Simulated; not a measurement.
# Charge state −1 of S_O in SnO2 (P4_2/mnm)

Wanted: the geometry of S_O at charge −1 in SnO2 (P4_2/mnm), and the states that it brings. We take a cell of 72 host atoms with 1 O taken out and 1 S put in.

Program: an electronic-structure code. Level of theory: plane-wave PAW DFT, r2SCAN; relaxation and single points of a defect supercell at fixed charge in a uniform background. Results are calculated unless marked as measured.

### 1. Set-up

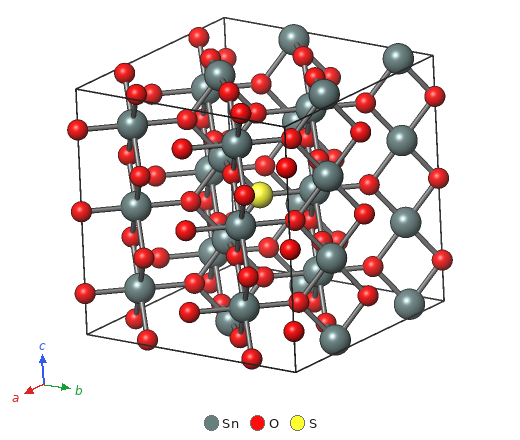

Start, viewed slightly off an axis; tin teal, oxygen red, sulfur yellow. Bonds to atoms that aren't drawn are left out. Some periodic images of atoms are drawn too.

The cell holds 72 atoms: 24 Sn, 47 O and 1 S. Its edges and angles: a = 9.516 Å, b = 9.516 Å, c = 9.602 Å, α = 90.0°, β = 90.0°, γ = 90.0°. It derives from SnO2 (space group P4_2/mnm). Nearest the centre at fractional (0.403, 0.597, 0.500): S28 at 0.00 Å, Sn25 at 2.06 Å, Sn62 at 2.07 Å, Sn68 at 2.07 Å, O45 at 2.61 Å, O65 at 2.92 Å, O71 at 2.92 Å, O30 at 2.92 Å. The cell carries charge −1.

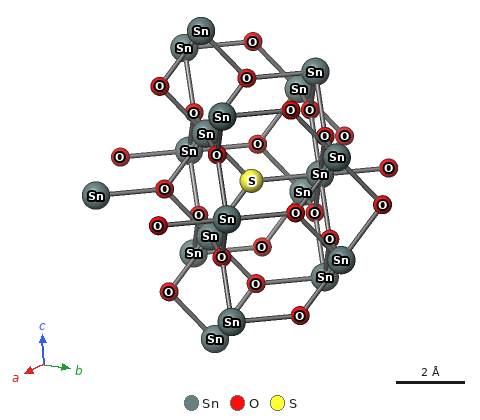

The atoms within 5 Å of the centre.

The host's dielectric constants go in as inputs: (4.60, 4.60, 4.91) for the electrons alone, (13.48, 13.48, 10.42) with the ions, from a response run on this crystal (DFPT, PBEsol) at that run's own cell.

The cell's shortest repeat is 9.5 Å.

The run is spin-polarised, with the moment locked to 1 μB.

### 2. Geometry, r2SCAN

Random displacements of about 0.05 Å break the site symmetry at the start, so that the relaxation can reach a distorted minimum if there is one. Forces are taken at one point at (¼, ¼, ¼). The cell holds 1 electron more than the neutral one, with a uniform background that keeps it neutral on the whole. The electron count is odd, so at least one spin is unpaired; this run locks the moment at 1 μB.

File qm1_M1.relax/input.yaml:

```yaml
crystal:
  lattice:
    - [9.51550307, 0.0, 0.0]
    - [0.0, 9.51550307, 0.0]
    - [0.0, 0.0, 9.60204439]
  atoms:
    - { symbol: Sn, position: [0.25, 0.25, 0.16666667] }
    - { symbol: Sn, position: [0.0, 0.0, 0.0] }
    - { symbol: O, position: [0.09702862, 0.40297138, 0.16666667] }
    - { symbol: O, position: [0.40297138, 0.09702862, 0.16666667] }
    - { symbol: O, position: [0.15297138, 0.15297138, 0.0] }
    - { symbol: O, position: [0.34702862, 0.34702862, 0.0] }
    - { symbol: Sn, position: [0.25, 0.25, 0.5] }
    - { symbol: Sn, position: [0.0, 0.0, 0.33333333] }
    - { symbol: O, position: [0.09702862, 0.40297138, 0.5] }
    - { symbol: O, position: [0.40297138, 0.09702862, 0.5] }
    - { symbol: O, position: [0.15297138, 0.15297138, 0.33333333] }
    - { symbol: O, position: [0.34702862, 0.34702862, 0.33333333] }
    - { symbol: Sn, position: [0.25, 0.25, 0.83333333] }
    - { symbol: Sn, position: [0.0, 0.0, 0.66666667] }
    - { symbol: O, position: [0.09702862, 0.40297138, 0.83333333] }
    - { symbol: O, position: [0.40297138, 0.09702862, 0.83333333] }
    - { symbol: O, position: [0.15297138, 0.15297138, 0.66666667] }
    - { symbol: O, position: [0.34702862, 0.34702862, 0.66666667] }
    - { symbol: Sn, position: [0.25, 0.75, 0.16666667] }
    - { symbol: Sn, position: [0.0, 0.5, 0.0] }
    - { symbol: O, position: [0.09702862, 0.90297138, 0.16666667] }
    - { symbol: O, position: [0.40297138, 0.59702862, 0.16666667] }
    - { symbol: O, position: [0.15297138, 0.65297138, 0.0] }
    - { symbol: O, position: [0.34702862, 0.84702862, 0.0] }
    - { symbol: Sn, position: [0.25, 0.75, 0.5] }
    - { symbol: Sn, position: [0.0, 0.5, 0.33333333] }
    - { symbol: O, position: [0.09702862, 0.90297138, 0.5] }
    - { symbol: S, position: [0.40297138, 0.59702862, 0.5] }
    - { symbol: O, position: [0.15297138, 0.65297138, 0.33333333] }
    - { symbol: O, position: [0.34702862, 0.84702862, 0.33333333] }
    - { symbol: Sn, position: [0.25, 0.75, 0.83333333] }
    - { symbol: Sn, position: [0.0, 0.5, 0.66666667] }
    - { symbol: O, position: [0.09702862, 0.90297138, 0.83333333] }
    - { symbol: O, position: [0.40297138, 0.59702862, 0.83333333] }
    - { symbol: O, position: [0.15297138, 0.65297138, 0.66666667] }
    - { symbol: O, position: [0.34702862, 0.84702862, 0.66666667] }
    - { symbol: Sn, position: [0.75, 0.25, 0.16666667] }
    - { symbol: Sn, position: [0.5, 0.0, 0.0] }
    - { symbol: O, position: [0.59702862, 0.40297138, 0.16666667] }
    - { symbol: O, position: [0.90297138, 0.09702862, 0.16666667] }
    - { symbol: O, position: [0.65297138, 0.15297138, 0.0] }
    - { symbol: O, position: [0.84702862, 0.34702862, 0.0] }
    - { symbol: Sn, position: [0.75, 0.25, 0.5] }
    - { symbol: Sn, position: [0.5, 0.0, 0.33333333] }
    - { symbol: O, position: [0.59702862, 0.40297138, 0.5] }
    - { symbol: O, position: [0.90297138, 0.09702862, 0.5] }
    - { symbol: O, position: [0.65297138, 0.15297138, 0.33333333] }
    - { symbol: O, position: [0.84702862, 0.34702862, 0.33333333] }
    - { symbol: Sn, position: [0.75, 0.25, 0.83333333] }
    - { symbol: Sn, position: [0.5, 0.0, 0.66666667] }
    - { symbol: O, position: [0.59702862, 0.40297138, 0.83333333] }
    - { symbol: O, position: [0.90297138, 0.09702862, 0.83333333] }
    - { symbol: O, position: [0.65297138, 0.15297138, 0.66666667] }
    - { symbol: O, position: [0.84702862, 0.34702862, 0.66666667] }
    - { symbol: Sn, position: [0.75, 0.75, 0.16666667] }
    - { symbol: Sn, position: [0.5, 0.5, 0.0] }
    - { symbol: O, position: [0.59702862, 0.90297138, 0.16666667] }
    - { symbol: O, position: [0.90297138, 0.59702862, 0.16666667] }
    - { symbol: O, position: [0.65297138, 0.65297138, 0.0] }
    - { symbol: O, position: [0.84702862, 0.84702862, 0.0] }
    - { symbol: Sn, position: [0.75, 0.75, 0.5] }
    - { symbol: Sn, position: [0.5, 0.5, 0.33333333] }
    - { symbol: O, position: [0.59702862, 0.90297138, 0.5] }
    - { symbol: O, position: [0.90297138, 0.59702862, 0.5] }
    - { symbol: O, position: [0.65297138, 0.65297138, 0.33333333] }
    - { symbol: O, position: [0.84702862, 0.84702862, 0.33333333] }
    - { symbol: Sn, position: [0.75, 0.75, 0.83333333] }
    - { symbol: Sn, position: [0.5, 0.5, 0.66666667] }
    - { symbol: O, position: [0.59702862, 0.90297138, 0.83333333] }
    - { symbol: O, position: [0.90297138, 0.59702862, 0.83333333] }
    - { symbol: O, position: [0.65297138, 0.65297138, 0.66666667] }
    - { symbol: O, position: [0.84702862, 0.84702862, 0.66666667] }
  host:
    repeats: [2, 2, 3]
    atoms:
      - { symbol: Sn, position: [0.5, 0.5, 0.5] }
      - { symbol: Sn, position: [0.0, 0.0, 0.0] }
      - { symbol: O, position: [0.19405723, 0.80594277, 0.5] }
      - { symbol: O, position: [0.80594277, 0.19405723, 0.5] }
      - { symbol: O, position: [0.30594277, 0.30594277, 0.0] }
      - { symbol: O, position: [0.69405723, 0.69405723, 0.0] }
total_charge: -1
basis:
  ecutwfc: 500
  xc_grid: 2
hamiltonian:
  xc: r2scan
  pseudopotentials: { kind: paw, paw: { folder: soft_1 } }
kpoints:
  mp_grid: { grid: [1, 1, 1], shift: [0.25, 0.25, 0.25] }
magnetization:
  spin_polarized: true
  initial_magnetization: 1
  spin_locking: { lock_magnetization: hard }
scf:
  occupations: { method: fixed }
  max_iter: 80
output:
  forces: true
  charged_corrections:
    epsilon: [4.6, 4.6, 4.91]
    static_epsilon: [13.48, 13.48, 10.42]
    defect_position: [0.402971, 0.597029, 0.5]
relax:
  f_tol: 0.02
  max_steps: 80
  random_displacement: { amplitude: 0.05, seed: 6217 }
checkpoint:
  write: "../qm1_M1.relax.run"
  compress: false
  write_wavefunctions: true
  write_every: 100000
```

On the command line:

```sh
> dft run input.yaml --threads 4 --pin off --max-ram 15073MiB --backend cpu --events-out ev --progress --plain --runs-dir out
```

Numbers of over 12 decimals in the logs are rounded to 6 here.

The program printed:

```text
[... repeated set-up lines and file paths are left out, and long positions are rounded to six places ...]
Warning: This run holds its total moment fixed (magnetization.spin_locking.lock_magnetization: hard) and mixes its density by anderson or broyden (scf.mixing.algorithm, typed or taken by auto). [...]
Engine: dft, aarch64-unknown-linux-gnu
Pseudopotentials: kind: paw
Pseudopotential: Sn, paw, valence charge 14, recommended cutoff 500 eV (meta_gga), soft_1/Sn.paw
Pseudopotential: O, paw, valence charge 6, recommended cutoff 500 eV (meta_gga), soft_1/O.paw
Pseudopotential: S, paw, valence charge 6, recommended cutoff 500 eV (meta_gga), soft_1/S.paw
Functional definition: r2SCAN
  parameter k0 = 0.174
  parameter k1 = 0.065
  parameter a1 = 4.9479
  exchange = r2scan_x(k0 = k0, k1 = k1, a1 = a1)
  correlation = r2scan_c
Crystal: 72 atoms, lattice volume = 869.415 Å³
Basis set: ecut = 500 eV, 22119 PW (Γ), exchange–correlation on 144×144×144 points (8 copies of the dense FFT grid, shifted against one another)
Bands: 385, of which v1, the nominal top of the filled ones, is band 313 counted from 1 (312 counted from 0)
Symmetry: 1 space group operations
k-points: 1
Non-local potential: Sn, projectors of the file, l = 0: 2, l = 1: 2, l = 2: 2, l = 3: 1
Non-local potential: O, projectors of the file, l = 0: 2, l = 1: 2, l = 2: 1
Non-local potential: S, projectors of the file, l = 0: 2, l = 1: 2, l = 2: 1
PAW form: soft (Blöchl's): semilocal exchange-correlation on the pseudo side does not see the compensation charge
PAW frozen core: Sn, regenerated for the run's functional (the file was generated under x = pbe(κ = 0.804, μ = 0.219515), c = pbe(β = 0.066725))
PAW frozen core: O, regenerated for the run's functional (the file was generated under x = pbe(κ = 0.804, μ = 0.219515), c = pbe(β = 0.066725))
PAW frozen core: S, regenerated for the run's functional (the file was generated under x = pbe(κ = 0.804, μ = 0.219515), c = pbe(β = 0.066725))
PAW one-centre angular grid: Sn, 590 points (default); XC on 160 Gauss nodes
PAW one-centre angular grid: O, 302 points (default); XC on 160 Gauss nodes
PAW one-centre angular grid: S, 302 points (default); XC on 160 Gauss nodes
Initial density: superposition of atomic densities (chi_scale 0.1, normalization cell, long waves kept (reshape's long-wave potential 0.24 eV rms))
Starting moments: Σ|m| = 1 μB on 72 of 72 sites
Initial wavefunctions: pseudopotential atomic-orbital guess
Functional: x = r2scan, c = r2scan; τ floored in thin density (d = 2e-4 eV/Å³)
SCF iter   1: F=—  HF=-172550.564481 eV  |F-HF|=—  |Δ(HF+E_count)|=         —  Δρ=4.06e-2 (↑3.96e-2 ↓4.06e-2)  dr2=4.54e1  dr2_τ=1.53e0  dr2_m=4.96e-3  M=1.000 μB ∫|m|=1.014 μB  β_m=1.20  ethr=3.10e-3  ⟨swp⟩=5.0  Hψ=2848  notcnv=0  defer=136
preconditioner: auto → Resta (q_TF=auto, 2.582 Å⁻¹)  ε∞=3.2  [insulator: Δε(μ)=1.475 eV  Ē_g=21.070 eV  n_scr=250 (ndim 8)  ℏωp=31.5 eV  f_vac=0.000  ε∞_Penn≈3.2]
spin=Collinear: Resta preconditioning applied to the charge; magnetization (m = ρ↑ − ρ↓) channel mixes plain (no charge-response kernel on spin).
SCF iter   2: F=—  HF=-172547.767448 eV  |F-HF|=—  |Δ(HF+E_count)|=    2.80e0  Δρ=2.63e-2 (↑2.63e-2 ↓2.63e-2)  dr2=1.75e1  dr2_τ=1.21e-1  dr2_m=6.29e-5  M=1.000 μB ∫|m|=1.059 μB  β_m=1.20  ethr=3.10e-3  ⟨swp⟩=3.0  Hψ=1233  notcnv=0  defer=135  κ⁻¹=1.0e0(r=1)
SCF iter   3: F=—  HF=-172548.225066 eV  |F-HF|=—  |Δ(HF+E_count)|=   4.58e-1  Δρ=1.33e-2 (↑1.32e-2 ↓1.33e-2)  dr2=3.10e0  dr2_τ=4.41e-2  dr2_m=1.05e-4  M=1.000 μB ∫|m|=1.074 μB  β_m=1.20  ethr=2.81e-3  ⟨swp⟩=3.0  Hψ=1272  notcnv=0  defer=137  κ⁻¹=8.9e-2(r=2)
SCF iter   4: F=—  HF=-172548.560000 eV  |F-HF|=—  |Δ(HF+E_count)|=   3.35e-1  Δρ=6.32e-3 (↑6.32e-3 ↓6.26e-3)  dr2=5.67e-1  dr2_τ=1.48e-2  dr2_m=5.22e-5  M=1.000 μB ∫|m|=1.076 μB  β_m=1.20  ethr=4.96e-4  ⟨swp⟩=2.0  Hψ=934  notcnv=0  defer=140  κ⁻¹=1.4e-2(r=3)
SCF iter   5: F=—  HF=-172548.666003 eV  |F-HF|=—  |Δ(HF+E_count)|=   1.06e-1  Δρ=1.34e-3 (↑1.34e-3 ↓1.29e-3)  dr2=3.58e-2  dr2_τ=7.59e-4  dr2_m=3.59e-5  M=1.000 μB ∫|m|=1.078 μB  β_m=1.20  ethr=9.07e-5  ⟨swp⟩=2.0  Hψ=934  notcnv=0  defer=140  κ⁻¹=2.4e-4(r=4)
SCF iter   6: F=—  HF=-172548.684804 eV  |F-HF|=—  |Δ(HF+E_count)|=   1.88e-2  Δρ=5.01e-4 (↑4.16e-4 ↓5.01e-4)  dr2=2.84e-3  dr2_τ=9.81e-5  dr2_m=1.26e-4  M=1.000 μB ∫|m|=1.078 μB  β_m=1.20  ethr=5.73e-6  ⟨swp⟩=3.0  Hψ=1372  notcnv=0  defer=141  κ⁻¹=7.1e-5(r=5)
SCF iter   7: F=—  HF=-172548.687177 eV  |F-HF|=—  |Δ(HF+E_count)|=   2.37e-3  Δρ=2.27e-4 (↑2.27e-4 ↓2.26e-4)  dr2=8.33e-4  dr2_τ=2.35e-5  dr2_m=3.40e-6  M=1.000 μB ∫|m|=1.077 μB  β_m=1.20  ethr=4.55e-7  ⟨swp⟩=2.0  Hψ=1352  notcnv=0  defer=141  κ⁻¹=1.9e-5(r=6)
SCF iter   8: F=—  HF=-172548.687278 eV  |F-HF|=—  |Δ(HF+E_count)|=   1.01e-4  Δρ=8.85e-5 (↑8.76e-5 ↓8.85e-5)  dr2=1.76e-4  dr2_τ=3.79e-6  dr2_m=1.20e-6  M=1.000 μB ∫|m|=1.077 μB  β_m=1.20  ethr=1.33e-7  ⟨swp⟩=2.0  Hψ=1254  notcnv=0  defer=141  κ⁻¹=4.6e-6(r=7)
SCF iter   9: F=—  HF=-172548.687364 eV  |F-HF|=—  |Δ(HF+E_count)|=   8.62e-5  Δρ=3.31e-5 (↑3.31e-5 ↓3.03e-5)  dr2=2.32e-5  dr2_τ=3.28e-7  dr2_m=1.71e-7  M=1.000 μB ∫|m|=1.077 μB  β_m=1.20  ethr=2.81e-8  ⟨swp⟩=2.0  Hψ=1258  notcnv=0  defer=141  κ⁻¹=1.4e-6(r=8)
[...]
relax step   6: F+E_penalty+E_count = -172554.17171347 eV  Δ(F+E_penalty+E_count) = -3.503e-4 eV  max|allowed force component| = 1.712e-2 eV/Å  Δτ_max = 0.0169 Å  (8 SCF iters, accepted)
NSCF: frozen V_eff on 1 k-points
the band table was solved once a step of the walk had ended and its energy, with any forces and stress, was formed, with the checks that follow a solve (3346 applications of the Hamiltonian). They found nothing against the state; [...]
iter 1 solved again at ethr=4.36e-12 eV; its pass at ethr=3.10e-3 eV (dr2=2.72e-8 eV) is discarded
SCF iter   1: F=—  HF=-172554.171713 eV  |F-HF|=—  |Δ(HF+E_count)|=         —  Δρ=1.25e-6 (↑1.25e-6 ↓1.16e-6)  dr2=2.74e-8  dr2_τ=4.28e-10  dr2_m=3.52e-10  M=1.000 μB ∫|m|=1.076 μB  β_m=1.20  ethr=4.36e-12  ⟨swp⟩=1.0  Hψ=2138  notcnv=0
SCF iter   2: F=-172554.171713 eV  HF=-172554.171713 eV  |F-HF|=1.36e-8  |Δ(HF+E_count)|=   1.24e-8  Δρ=9.03e-7 (↑8.87e-7 ↓9.03e-7)  dr2=1.62e-8  dr2_τ=2.25e-10  dr2_m=1.17e-11  M=1.000 μB ∫|m|=1.076 μB  ethr=4.36e-12  ⟨swp⟩=2.0  Hψ=1403  notcnv=0
SCF 7 converged in 2 iterations: F = -172554.171713 eV  dr2 = 1.62e-8
NSCF: frozen V_eff on 1 k-points
the band table was solved once a step of the walk had ended and its energy, with any forces and stress, was formed, with the checks that follow a solve (2413 applications of the Hamiltonian). They found nothing against the state; [...]
SCF converged after 2 iterations
Stability not checked: this state was not tested for a lower state beside it, because the mixer in use, unlike msr1, does not test its closes by its own steps (another_mixer; see scf.mixing.algorithm and scf.lower_state_search)
Magnetization: 1.0000 μB (313.0000 up, 312.0000 down)
Absolute magnetization: 1.0582 μB (∫|ρ↑−ρ↓|, with the PAW one-centre terms)
Spin contamination: 0.0002 ħ² per cell (⟨S²⟩ above its minimum at these occupations)
Per-site moments (μB) at R_I (Å): [(0.00713464, 0.839560), (0.00686727, 0.841334), (0.00695433, 0.852599), [... 69 left out ...]
Free energy (F): -172554.171713 eV
Harris-Foulkes:  -172554.171713 eV  (|F-HF|=1.36e-8)
Internal energy: -172554.171713 eV  (E = F + TS)
E sigma→0 (E₀):  -172554.171713 eV
Fermi energy:    12.001886 (↑ 12.001886, ↓ 9.482057) eV
--- Per-component energies (eV) ---
  E_band       = -1807.502733
  E_kinetic    = 12234.197200
  E_local      = -38118.626056  (includes V_loc(G=0)·N_el)
  E_nonlocal   = 5965.021788
  E_hartree    = 17459.513854
  E_xc         = -6189.354543
  E_vxc        = -6927.687573  (∫ρ·V_xc dr)
  E_paw        = -113973.826388  (= ΣΔE_a)
  E_vpaw       = -10311.812798  (= ΣTr[D̂ρ^β])
  E_aug_tail   = 0.014821  (compensation charges beyond the density's cutoff)
  E_vtau       = 432.363114  (kinetic-family band-sum trace: ∫τ·v_τ [+ j·A + Jᵃ·Aᵃ] dr)
  E_ewald      = -49947.149099
  E_core_change = 16.036709  (= ΣΔE_core)
  E_smearing   = -0.000000  (= −TS)
  E_closure    = -0.000000  (closes the sum)
  E_deformation_potential = -17.811154  (in the stress; not in F)
  Σ components = -172554.171713   (vs F -172554.171713, Δ=0.00e0)
--- Forces (eV/Å), atoms counted from 1 ---
  atom   1  Sn     0.00565643     0.00244711     0.00466857
  atom   2  Sn     0.00415401     0.00361400     0.00057380
  [... 22 atoms left out ...]
  atom  25  Sn     0.01707681    -0.01228595    -0.00052940
  [... 2 atoms left out ...]
  atom  28  S     -0.00321079    -0.00608841     0.00273089
  atom  29  O     -0.00438476     0.00012397    -0.00210067
  [... 5 atoms left out ...]
  atom  35  O     -0.00431795     0.00113944     0.00108813
  atom  36  O     -0.00182369     0.00697375     0.00473149
  [... 8 atoms left out ...]
  atom  45  O      0.01053708    -0.00515252     0.00129797
  [... 16 atoms left out ...]
  atom  62  Sn    -0.01468566     0.00661231     0.01397787
  [... 2 atoms left out ...]
  atom  65  O      0.00824691     0.00339308    -0.00553856
  [... 2 atoms left out ...]
  atom  68  Sn    -0.01554386     0.00551202    -0.01383305
  [... 2 atoms left out ...]
  atom  71  O      0.00869197     0.00424021     0.00561798
  [... 1 atom left out ...]
  max |Σ_I F_I| component: 3.37e-3 eV/Å
--- Charged-cell corrections in eV (Makov–Payne, q = -1.000 e, ε = [13.480, 13.480, 10.420]) ---
  F (periodic)     = -172554.171713  (uncorrected; the corrections below are reported, never added to it)
  E_corr1          = +0.171879  (monopole, q²α_M/2ε̄L, of the cell on which ε is isotropic)
  F Makov-Payne    = -172553.999834  (F + E_corr1; no measured alignment; for a localised charge, not one spread in a band: unchecked)
  no potential alignment in this run, which stands beside a crystal: run the host's input off dft write-host-input, and read the two finished runs by dft place-levels (neither reads a slab, a wire or a sheet, whose cell leaves a vacuum)
--- Band table (eV) ---
  k-point 0 ↑: bands = ["-12.7557", "-12.6043", "-12.5254", "-12.4793", [... 377 left out ...] "20.9528", "20.9938", "21.0251", "21.0718"]
  k-point 0 ↓: bands = ["-12.7446", "-12.5936", "-12.5145", "-12.4686", [... 377 left out ...] "20.9907", "21.0334", "21.0641", "21.1100"]
--- Relaxed structure (6 steps of the walk, 6 accepted, 0 SCFs on fresh bases) ---
  F+E_penalty+E_count = -172554.17171347 eV   max|allowed force component| = 1.712e-2 eV/Å
  atoms:
    - { symbol: Sn, position: [0.250475, 0.247095, 0.165773] }
    - { symbol: Sn, position: [0.001909, -0.002660, -0.000155] }
    [... 22 atoms left out ...]
    - { symbol: Sn, position: [0.232912, 0.775730, 0.499877] }
    [... 2 atoms left out ...]
    - { symbol: S, position: [0.365746, 0.572854, 0.499800] }
    - { symbol: O, position: [0.138063, 0.666953, 0.331004] }
    [... 5 atoms left out ...]
    - { symbol: O, position: [0.138014, 0.667046, 0.668457] }
    - { symbol: O, position: [0.342128, 0.854024, 0.668575] }
    [... 8 atoms left out ...]
    - { symbol: O, position: [0.605725, 0.400796, 0.499839] }
    [... 16 atoms left out ...]
    - { symbol: Sn, position: [0.513419, 0.488218, 0.323770] }
    [... 2 atoms left out ...]
    - { symbol: O, position: [0.656040, 0.650040, 0.331846] }
    [... 2 atoms left out ...]
    - { symbol: Sn, position: [0.513330, 0.488177, 0.675861] }
    [... 2 atoms left out ...]
    - { symbol: O, position: [0.655896, 0.650063, 0.667546] }
    [... 1 atom left out ...]
```

It took 5.8 min on 4 threads of Arm Neoverse V2, shared host; peak memory 4.9 GiB.

(Continued in part 2 of 2.)

[Logs are printed without paths, hosts, clocks, repeated set-up lines and the standing remarks that a program may print on its own settings, such as how far it seeks lower states.]

[Hosts, paths, dates, database ids (printed as entryN), source tags and the programs' standing remarks are cut or masked in the printed files.]

[A defect's name tells the site on which it was built; relaxed atoms can leave that site.]

[For some hosts the program warned that the k-mesh of the response run may be too coarse for force constants and the static dielectric constant; such warnings are not shown here.]
